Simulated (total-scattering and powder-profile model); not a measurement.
# Peak widths in the powder pattern of Na₃InCl₆: size and strain

Na₃InCl₆ in the cubic space group Fm3̄m, with a = 10.429 Å (computed by DFT). The lines were simulated for neutrons of 1.909 Å with everything equal but the crystallites: large ones, ones of 12 nm and 8 nm, and ones with a microstrain of 0.4 %. The left panel shows the shape that the simulation gives one line, without its neighbours; the right one shows the widths of all lines.

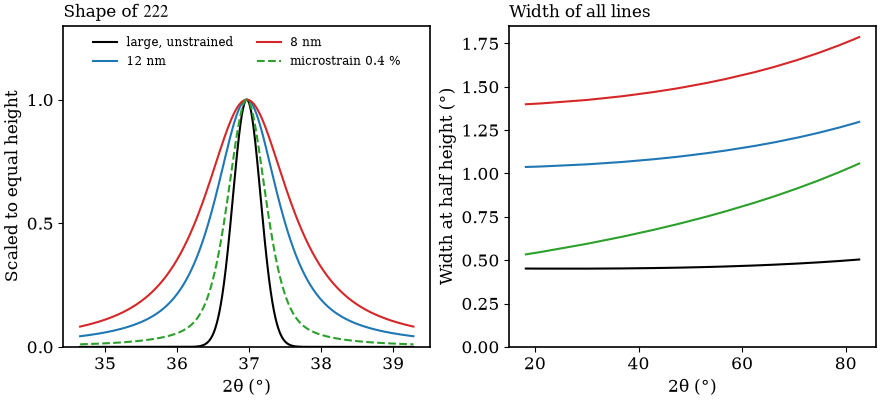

(222) at 37.0° is 0.453° wide for large, unstrained crystallites, which is the instrument's share, and 1.446° for crystallites of 8 nm. Scherrer's formula D = 0.9λ/(β cos θ), with the difference of 0.993° as β, gives 10.4 nm against the 8 nm put in; the two widths don't simply add, since the instrument's part is Gaussian and that of the size Lorentzian. Microstrain, a spread of the lattice constants, broadens lines by 4ε tan θ and so acts most at high angles (0.533° to 1.058° wide over this range at 0.4 %), while the size broadens them by 1/cos θ, nearly evenly at low angles. That difference tells the two apart. Whether Na₃InCl₆ takes this structure at room conditions isn't tested here.
